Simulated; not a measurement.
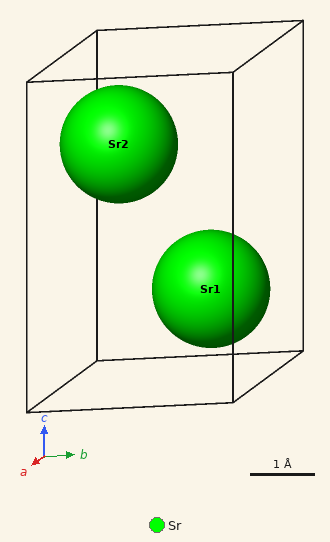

The structure as given in the input (spheres-only view of the cell of the calculation, seen slightly off an axis; atoms are numbered from 1 in the order of the input).

**Run report: Sr, geometry relaxation (part 1 of 2)**

System: Sr (2 atoms in the cell).
Method: DFT r2SCAN, scalar-relativistic, plane waves, PAW, no spin polarisation.

The structure was made by swapping elements on the sites of another compound; it need not be a known phase. It belongs to a series of runs on one base structure; here: Cu -> Sr on all its sites, cell and atoms relaxed. Figures and captions count atoms from 1; the log counts them from 0 in places.

Input
```yaml
crystal:
  lattice:
    - [3.3145550043, 0.0, 0.0]
    - [-1.6572775021, 2.8704888359, 0.0]
    - [0.0, 0.0, 5.4094521734]
  atoms:
    - { symbol: Sr, position: [0.3333333333, 0.6666666667, 0.25] }
    - { symbol: Sr, position: [0.6666666667, 0.3333333333, 0.75] }
basis:
  ecutwfc: 500
kpoints:
  mp_grid: { grid: [6, 6, 4] }
hamiltonian:
  xc: r2scan
scf:
  occupations: { method: gaussian, width: 0.1 }
output:
  forces: true
  stress: true
  eigenvalues: true
relax:
  adjacent_minimum: "off"
  f_tol: 0.05
  max_steps: 60
  cell: { stress_tol: 0.5 }
```

Hardware: 1 thread of Arm Neoverse V2, 112 GiB of memory available, shared host.

Launch command:
```bash
dft run input.yaml --threads 1 --pin off --max-ram 2560MiB --backend cpu --events-out ev --progress --plain --runs-dir out
```

Log
```
Engine: dft, aarch64-unknown-linux-gnu
Pseudopotentials: kind: paw
Pseudopotential: Sr, paw, valence charge 10, recommended cutoff 500 eV (meta_gga), Sr.paw
Functional definition: r2SCAN
  parameter k0 = 0.174
  parameter k1 = 0.065
  parameter a1 = 4.9479
  exchange = r2scan_x(k0 = k0, k1 = k1, a1 = a1)
  correlation = r2scan_c
Crystal: 2 atoms, lattice volume = 51.468 Å³
Basis set: ecut = 500 eV, 1303 PW (Γ), exchange–correlation on 100×100×160 points (64 copies of the dense FFT grid, shifted against one another)
Bands: 14, of which v1, the nominal top of the filled ones, is band 10 counted from 1 (9 counted from 0)
Symmetry: 24 space group operations
Space group: P63/mmc (ITA 194), of the structure as read, at distance tolerance 3.7e-5 Å
k-points: 21 of 144
Non-local potential: Sr, projectors of the file, l = 0: 3, l = 1: 2, l = 2: 2
PAW form: soft (Blöchl's): semilocal exchange-correlation on the pseudo side does not see the compensation charge
PAW frozen core: Sr, regenerated for the run's functional (the file was generated under x = pbe(κ = 0.804, μ = 0.2195149727645171), c = pbe(β = 0.06672455060314922))
PAW one-centre angular grid: Sr, 302 points (default); XC on 160 Gauss nodes
Initial density: superposition of atomic densities (neutral atoms: chi_scale 0, normalization atom), corrected by the library's trained network
Initial wavefunctions: pseudopotential atomic-orbital guess
Functional: x = r2scan, c = r2scan; τ floored in thin density (d = 2e-4 eV/Å³)
SCF iter   1: F=—  HF=-7106.812353 eV  |F-HF|=—  |Δ(HF+E_count)|=         —  Δρ=6.01e-3  dr2=2.18e-2  dr2_τ=2.48e-2  ethr=1.77e-3  ⟨swp⟩=8.2  Hψ=2170  notcnv=0
preconditioner: auto → none  [insulator: Δε(μ)=0.267 eV  Ē_g=15.894 eV  σ=0.100 eV  W_gap=0.66  n_scr=10 (ndim 8)  ℏωp=20.7 eV  f_vac=0.000  D(μ)=1.18/eV (n_scr^D=2)  ε∞_Penn≈2.7]
SCF iter   2: F=—  HF=-7107.077520 eV  |F-HF|=—  |Δ(HF+E_count)|=   2.65e-1  Δρ=4.83e-3  dr2=1.33e-2  dr2_τ=3.13e-4  ethr=1.09e-4  ⟨swp⟩=2.0  Hψ=755  notcnv=0  defer=2
SCF iter   3: F=—  HF=-7107.080325 eV  |F-HF|=—  |Δ(HF+E_count)|=   2.81e-3  Δρ=1.47e-3  dr2=1.63e-3  dr2_τ=7.18e-5  ethr=6.65e-5  ⟨swp⟩=2.8  Hψ=540  notcnv=0  defer=2
SCF iter   4: F=—  HF=-7107.080451 eV  |F-HF|=—  |Δ(HF+E_count)|=   1.25e-4  Δρ=2.38e-4  dr2=1.87e-5  dr2_τ=1.39e-6  ethr=8.17e-6  ⟨swp⟩=2.1  Hψ=371  notcnv=0  defer=2
SCF iter   5: F=—  HF=-7107.080486 eV  |F-HF|=—  |Δ(HF+E_count)|=   3.58e-5  Δρ=4.54e-5  dr2=9.13e-7  dr2_τ=4.84e-8  ethr=9.34e-8  ⟨swp⟩=2.2  Hψ=475  notcnv=0  defer=2
SCF iter   6: F=-7107.080487 eV  HF=-7107.080487 eV  |F-HF|=1.10e-7  |Δ(HF+E_count)|=   9.56e-7  Δρ=1.49e-5  dr2=8.54e-8  dr2_τ=5.85e-9  ethr=5.00e-10  ⟨swp⟩=8.3  Hψ=1830  notcnv=0
SCF 1 converged in 6 iterations: F = -7107.080487 eV  dr2 = 8.54e-8
  greatest PAW one-centre occupation: 0.990 electrons in one spin orbital (limit 2), on the Sr atom at site 1 (counted from 0), in its partial waves of l = 0
relax step   1: F+E_penalty+E_count = -7107.08048738 eV  Δ(F+E_penalty+E_count) = +0.000e0 eV  max|allowed force component| = 1.480e-16 eV/Å  Δτ_max = 0.0000 Å  P = +26.004 GPa  Ω = 51.468 Å³  (6 SCF iters, dr2 threshold 1.00e-7 eV, accepted)
Crystal: 2 atoms, lattice volume = 59.269 Å³
Basis set: ecut = 500 eV, 1521 PW (Γ), exchange–correlation on 100×100×160 points (64 copies of the dense FFT grid, shifted against one another)
Initial density: handed on by an earlier stage of this run
Initial wavefunctions: those handed on with the density
iter 1 solved again at ethr=2.24e-4 eV; its pass at ethr=3.10e-3 eV (dr2=4.48e-2 eV) is discarded
SCF iter   1: F=—  HF=-7107.703301 eV  |F-HF|=—  |Δ(HF+E_count)|=         —  Δρ=9.01e-3  dr2=4.87e-2  dr2_τ=1.44e-1  ethr=2.24e-4  ⟨swp⟩=1.0  Hψ=2280  notcnv=0
preconditioner: auto → none  [insulator: Δε(μ)=0.244 eV  Ē_g=15.868 eV  σ=0.100 eV  W_gap=0.72  n_scr=10 (ndim 8)  ℏωp=19.3 eV  f_vac=0.000  D(μ)=1.21/eV (n_scr^D=2)  ε∞_Penn≈2.5]
SCF iter   2: F=—  HF=-7108.145138 eV  |F-HF|=—  |Δ(HF+E_count)|=   4.42e-1  Δρ=1.38e-3  dr2=1.34e-3  dr2_τ=1.95e-3  ethr=2.24e-4  ⟨swp⟩=2.0  Hψ=588  notcnv=0
SCF iter   3: F=—  HF=-7108.145132 eV  |F-HF|=—  |Δ(HF+E_count)|=   6.36e-6  Δρ=6.57e-4  dr2=2.48e-4  dr2_τ=2.85e-6  ethr=6.70e-6  ⟨swp⟩=2.0  Hψ=357  notcnv=0
SCF iter   4: F=—  HF=-7108.145282 eV  |F-HF|=—  |Δ(HF+E_count)|=   1.50e-4  Δρ=1.26e-4  dr2=1.08e-5  dr2_τ=7.68e-7  ethr=1.24e-6  ⟨swp⟩=2.9  Hψ=500  notcnv=0
SCF iter   5: F=—  HF=-7108.145287 eV  |F-HF|=—  |Δ(HF+E_count)|=   5.13e-6  Δρ=3.93e-5  dr2=9.39e-7  dr2_τ=4.49e-8  ethr=5.41e-8  ⟨swp⟩=3.0  Hψ=462  notcnv=0
SCF iter   6: F=-7108.145288 eV  HF=-7108.145288 eV  |F-HF|=8.26e-9  |Δ(HF+E_count)|=   1.09e-6  Δρ=4.51e-6  dr2=9.36e-9  dr2_τ=3.49e-9  ethr=1.00e-9  ⟨swp⟩=8.5  Hψ=1817  notcnv=0
SCF 2 converged in 6 iterations: F = -7108.145288 eV  dr2 = 9.36e-9
relax step   2: F+E_penalty+E_count = -7108.14528787 eV  Δ(F+E_penalty+E_count) = -1.065e0 eV  max|allowed force component| = 2.683e-16 eV/Å  Δτ_max = 0.0000 Å  P = +18.200 GPa  Ω = 59.269 Å³  energy of the carried Pulay correction = -6.048e-4 eV  (6 SCF iters, dr2 threshold 2.00e-7 eV, accepted)
Crystal: 2 atoms, lattice volume = 66.878 Å³
Basis set: ecut = 500 eV, 1737 PW (Γ), exchange–correlation on 100×100×160 points (64 copies of the dense FFT grid, shifted against one another)
iter 1 solved again at ethr=9.87e-5 eV; its pass at ethr=3.10e-3 eV (dr2=1.97e-2 eV) is discarded
SCF iter   1: F=—  HF=-7108.522541 eV  |F-HF|=—  |Δ(HF+E_count)|=         —  Δρ=5.69e-3  dr2=2.17e-2  dr2_τ=1.04e-1  ethr=9.87e-5  ⟨swp⟩=1.1  Hψ=2265  notcnv=0
preconditioner: auto → none  [insulator: Δε(μ)=0.144 eV  Ē_g=2.714 eV  σ=0.100 eV  W_gap=0.59  n_scr=10 (ndim 8)  ℏωp=9.1 eV  f_vac=0.000  D(μ)=1.31/eV (n_scr^D=2)  ε∞_Penn≈12.2]
SCF iter   2: F=—  HF=-7108.870219 eV  |F-HF|=—  |Δ(HF+E_count)|=   3.48e-1  Δρ=1.39e-3  dr2=1.97e-3  dr2_τ=1.03e-3  ethr=9.87e-5  ⟨swp⟩=2.0  Hψ=588  notcnv=0
SCF iter   3: F=—  HF=-7108.870255 eV  |F-HF|=—  |Δ(HF+E_count)|=   3.59e-5  Δρ=6.82e-4  dr2=4.21e-4  dr2_τ=2.87e-6  ethr=9.85e-6  ⟨swp⟩=1.5  Hψ=319  notcnv=0
SCF iter   4: F=—  HF=-7108.870450 eV  |F-HF|=—  |Δ(HF+E_count)|=   1.96e-4  Δρ=9.99e-5  dr2=7.18e-6  dr2_τ=6.08e-7  ethr=2.10e-6  ⟨swp⟩=3.0  Hψ=462  notcnv=0
SCF iter   5: F=—  HF=-7108.870462 eV  |F-HF|=—  |Δ(HF+E_count)|=   1.11e-5  Δρ=2.40e-5  dr2=2.50e-7  dr2_τ=3.87e-8  ethr=3.59e-8  ⟨swp⟩=2.7  Hψ=488  notcnv=0
SCF iter   6: F=-7108.870462 eV  HF=-7108.870462 eV  |F-HF|=1.47e-9  |Δ(HF+E_count)|=   2.33e-7  Δρ=2.43e-6  dr2=3.01e-9  dr2_τ=4.70e-10  ethr=1.00e-9  ⟨swp⟩=7.5  Hψ=1566  notcnv=0
SCF 3 converged in 6 iterations: F = -7108.870462 eV  dr2 = 3.01e-9
relax step   3: F+E_penalty+E_count = -7108.87046174 eV  Δ(F+E_penalty+E_count) = -7.252e-1 eV  max|allowed force component| = 2.348e-16 eV/Å  Δτ_max = 0.0000 Å  P = +12.508 GPa  Ω = 66.878 Å³  energy of the carried Pulay correction = -1.120e-3 eV  (6 SCF iters, dr2 threshold 2.00e-7 eV, accepted)
Crystal: 2 atoms, lattice volume = 75.091 Å³
Basis set: ecut = 500 eV, 1919 PW (Γ), exchange–correlation on 100×100×160 points (64 copies of the dense FFT grid, shifted against one another)
iter 1 solved again at ethr=5.40e-5 eV; its pass at ethr=3.10e-3 eV (dr2=1.08e-2 eV) is discarded
SCF iter   1: F=—  HF=-7109.070554 eV  |F-HF|=—  |Δ(HF+E_count)|=         —  Δρ=4.27e-3  dr2=1.25e-2  dr2_τ=9.54e-2  ethr=5.40e-5  ⟨swp⟩=1.9  Hψ=2405  notcnv=0
preconditioner: auto → Kerker (q_TF=auto, 2.188 Å⁻¹)  [metal: Δε(μ)=0.029 eV  Ē_g=2.646 eV  σ=0.100 eV  W_gap=0.16  n_scr=22 (ndim 8)  ℏωp=8.6 eV  f_vac=0.000  D(μ)=2.69/eV (n_scr^D=22)]
SCF iter   2: F=—  HF=-7109.396878 eV  |F-HF|=—  |Δ(HF+E_count)|=   3.26e-1  Δρ=1.69e-3  dr2=3.68e-3  dr2_τ=4.32e-4  ethr=5.40e-5  ⟨swp⟩=2.0  Hψ=588  notcnv=0
SCF iter   3: F=—  HF=-7109.396698 eV  |F-HF|=—  |Δ(HF+E_count)|=   1.80e-4  Δρ=1.06e-3  dr2=1.61e-3  dr2_τ=8.68e-6  ethr=1.84e-5  ⟨swp⟩=1.0  Hψ=294  notcnv=0
SCF iter   4: F=—  HF=-7109.396772 eV  |F-HF|=—  |Δ(HF+E_count)|=   7.47e-5  Δρ=3.32e-4  dr2=1.31e-4  dr2_τ=6.71e-6  ethr=8.03e-6  ⟨swp⟩=3.0  Hψ=465  notcnv=0
SCF iter   5: F=—  HF=-7109.396752 eV  |F-HF|=—  |Δ(HF+E_count)|=   2.06e-5  Δρ=1.33e-4  dr2=1.58e-5  dr2_τ=1.62e-6  ethr=6.57e-7  ⟨swp⟩=1.4  Hψ=302  notcnv=0
SCF iter   6: F=—  HF=-7109.396753 eV  |F-HF|=—  |Δ(HF+E_count)|=   1.58e-6  Δρ=6.46e-5  dr2=4.55e-6  dr2_τ=2.52e-7  ethr=7.89e-8  ⟨swp⟩=2.2  Hψ=415  notcnv=0
SCF iter   7: F=-7109.396753 eV  HF=-7109.396753 eV  |F-HF|=1.92e-8  |Δ(HF+E_count)|=   2.49e-7  Δρ=1.24e-5  dr2=1.94e-7  dr2_τ=7.75e-9  ethr=1.00e-9  ⟨swp⟩=5.1  Hψ=1782  notcnv=0
SCF 4 converged in 7 iterations: F = -7109.396753 eV  dr2 = 1.94e-7
relax step   4: F+E_penalty+E_count = -7109.39675319 eV  Δ(F+E_penalty+E_count) = -5.263e-1 eV  max|allowed force component| = 1.943e-16 eV/Å  Δτ_max = 0.0000 Å  P = +8.238 GPa  Ω = 75.091 Å³  energy of the carried Pulay correction = -1.608e-3 eV  (7 SCF iters, dr2 threshold 2.00e-7 eV, accepted)
Crystal: 2 atoms, lattice volume = 84.070 Å³
Basis set: ecut = 500 eV, 2105 PW (Γ), exchange–correlation on 100×100×160 points (64 copies of the dense FFT grid, shifted against one another)
iter 1 solved again at ethr=3.37e-5 eV; its pass at ethr=3.10e-3 eV (dr2=6.74e-3 eV) is discarded
SCF iter   1: F=—  HF=-7109.457327 eV  |F-HF|=—  |Δ(HF+E_count)|=         —  Δρ=3.48e-3  dr2=7.95e-3  dr2_τ=9.07e-2  ethr=3.37e-5  ⟨swp⟩=2.4  Hψ=2440  notcnv=0
preconditioner: auto → Kerker (q_TF=auto, 2.148 Å⁻¹)  [metal: Δε(μ)=0.035 eV  Ē_g=2.614 eV  σ=0.100 eV  W_gap=0.19  n_scr=22 (ndim 8)  ℏωp=8.1 eV  f_vac=0.000  D(μ)=3.79/eV (n_scr^D=34)]
SCF iter   2: F=—  HF=-7109.770762 eV  |F-HF|=—  |Δ(HF+E_count)|=   3.13e-1  Δρ=1.65e-3  dr2=4.08e-3  dr2_τ=3.09e-4  ethr=3.37e-5  ⟨swp⟩=2.1  Hψ=590  notcnv=0
SCF iter   3: F=—  HF=-7109.771057 eV  |F-HF|=—  |Δ(HF+E_count)|=   2.94e-4  Δρ=1.12e-3  dr2=2.04e-3  dr2_τ=9.63e-6  ethr=2.04e-5  ⟨swp⟩=1.0  Hψ=294  notcnv=0
SCF iter   4: F=—  HF=-7109.771406 eV  |F-HF|=—  |Δ(HF+E_count)|=   3.50e-4  Δρ=2.93e-4  dr2=1.38e-4  dr2_τ=3.42e-6  ethr=1.02e-5  ⟨swp⟩=2.1  Hψ=360  notcnv=0
SCF iter   5: F=—  HF=-7109.771372 eV  |F-HF|=—  |Δ(HF+E_count)|=   3.45e-5  Δρ=1.14e-4  dr2=1.14e-5  dr2_τ=1.94e-6  ethr=6.88e-7  ⟨swp⟩=1.3  Hψ=300  notcnv=0
SCF iter   6: F=—  HF=-7109.771376 eV  |F-HF|=—  |Δ(HF+E_count)|=   3.98e-6  Δρ=6.30e-5  dr2=4.92e-6  dr2_τ=2.55e-7  ethr=5.68e-8  ⟨swp⟩=2.2  Hψ=393  notcnv=0
SCF iter   7: F=—  HF=-7109.771376 eV  |F-HF|=—  |Δ(HF+E_count)|=   1.36e-7  Δρ=1.39e-5  dr2=2.41e-7  dr2_τ=8.03e-9  ethr=2.46e-8  ⟨swp⟩=2.1  Hψ=449  notcnv=0
SCF iter   8: F=-7109.771376 eV  HF=-7109.771376 eV  |F-HF|=7.33e-10  |Δ(HF+E_count)|=   2.89e-9  Δρ=2.38e-6  dr2=8.09e-9  dr2_τ=5.76e-10  ethr=1.00e-9  ⟨swp⟩=5.5  Hψ=1376  notcnv=0
SCF 5 converged in 8 iterations: F = -7109.771376 eV  dr2 = 8.09e-9
  greatest PAW one-centre occupation: 0.989 electrons in one spin orbital (limit 2), on the Sr atom at site 1 (counted from 0), in its partial waves of l = 0
relax step   5: F+E_penalty+E_count = -7109.77137570 eV  Δ(F+E_penalty+E_count) = -3.746e-1 eV  max|allowed force component| = 1.596e-16 eV/Å  Δτ_max = 0.0000 Å  P = +5.261 GPa  Ω = 84.070 Å³  energy of the carried Pulay correction = -2.076e-3 eV  (8 SCF iters, dr2 threshold 2.00e-7 eV, accepted)
Crystal: 2 atoms, lattice volume = 94.407 Å³
Basis set: ecut = 500 eV, 2419 PW (Γ), exchange–correlation on 100×100×160 points (64 copies of the dense FFT grid, shifted against one another)
iter 1 solved again at ethr=2.75e-5 eV; its pass at ethr=3.10e-3 eV (dr2=5.50e-3 eV) is discarded
SCF iter   1: F=—  HF=-7109.698246 eV  |F-HF|=—  |Δ(HF+E_count)|=         —  Δρ=2.97e-3  dr2=6.28e-3  dr2_τ=9.72e-2  ethr=2.75e-5  ⟨swp⟩=2.6  Hψ=2432  notcnv=0
preconditioner: auto → Kerker (q_TF=auto, 2.107 Å⁻¹)  [metal: Δε(μ)=0.057 eV  Ē_g=2.587 eV  σ=0.100 eV  W_gap=0.30  n_scr=22 (ndim 8)  ℏωp=7.6 eV  f_vac=0.000  D(μ)=4.83/eV (n_scr^D=36)]
SCF iter   2: F=—  HF=-7110.027181 eV  |F-HF|=—  |Δ(HF+E_count)|=   3.29e-1  Δρ=1.69e-3  dr2=5.13e-3  dr2_τ=2.45e-4  ethr=2.75e-5  ⟨swp⟩=2.3  Hψ=597  notcnv=0
SCF iter   3: F=—  HF=-7110.027775 eV  |F-HF|=—  |Δ(HF+E_count)|=   5.94e-4  Δρ=1.20e-3  dr2=2.75e-3  dr2_τ=9.60e-6  ethr=2.57e-5  ⟨swp⟩=1.0  Hψ=294  notcnv=0
SCF iter   4: F=—  HF=-7110.028291 eV  |F-HF|=—  |Δ(HF+E_count)|=   5.17e-4  Δρ=5.68e-4  dr2=6.62e-4  dr2_τ=6.24e-6  ethr=1.37e-5  ⟨swp⟩=1.1  Hψ=300  notcnv=0
SCF iter   5: F=—  HF=-7110.028327 eV  |F-HF|=—  |Δ(HF+E_count)|=   3.58e-5  Δρ=2.58e-4  dr2=1.21e-4  dr2_τ=1.84e-6  ethr=3.31e-6  ⟨swp⟩=2.4  Hψ=470  notcnv=0
SCF iter   6: F=—  HF=-7110.028315 eV  |F-HF|=—  |Δ(HF+E_count)|=   1.25e-5  Δρ=1.01e-4  dr2=1.54e-5  dr2_τ=4.55e-7  ethr=6.05e-7  ⟨swp⟩=1.9  Hψ=413  notcnv=0
SCF iter   7: F=—  HF=-7110.028314 eV  |F-HF|=—  |Δ(HF+E_count)|=   8.61e-7  Δρ=4.04e-5  dr2=2.17e-6  dr2_τ=1.06e-7  ethr=7.68e-8  ⟨swp⟩=1.4  Hψ=344  notcnv=0
SCF iter   8: F=—  HF=-7110.028314 eV  |F-HF|=—  |Δ(HF+E_count)|=   2.02e-7  Δρ=1.47e-5  dr2=2.57e-7  dr2_τ=1.86e-8  ethr=1.09e-8  ⟨swp⟩=1.0  Hψ=302  notcnv=0
SCF iter   9: F=-7110.028314 eV  HF=-7110.028314 eV  |F-HF|=6.82e-11  |Δ(HF+E_count)|=   2.60e-9  Δρ=2.54e-6  dr2=8.32e-9  dr2_τ=3.54e-10  ethr=1.00e-9  ⟨swp⟩=5.3  Hψ=1249  notcnv=0
the search or the solves at the SCF's close seem to have found levels that the self-consistency loop had missed (the run counts 1). By its estimate they hold under 1e-12 electrons; where the run keeps them, the occupations were computed again with them
SCF 6 converged in 9 iterations: F = -7110.028314 eV  dr2 = 8.32e-9
relax step   6: F+E_penalty+E_count = -7110.02831357 eV  Δ(F+E_penalty+E_count) = -2.569e-1 eV  max|allowed force component| = 4.163e-17 eV/Å  Δτ_max = 0.0000 Å  P = +2.926 GPa  Ω = 94.407 Å³  energy of the carried Pulay correction = -2.544e-3 eV  (9 SCF iters, dr2 threshold 2.00e-7 eV, accepted)
Crystal: 2 atoms, lattice volume = 105.730 Å³
Basis set: ecut = 500 eV, 2719 PW (Γ), exchange–correlation on 100×100×160 points (64 copies of the dense FFT grid, shifted against one another)
iter 1 solved again at ethr=2.00e-5 eV; its pass at ethr=3.10e-3 eV (dr2=4.00e-3 eV) is discarded
```

Timing: the r2SCAN cell relaxation behind this (2 atoms in its input) took 29 s of wall time on one thread of Arm Neoverse V2. The machine was shared with other jobs. The program was a development build.
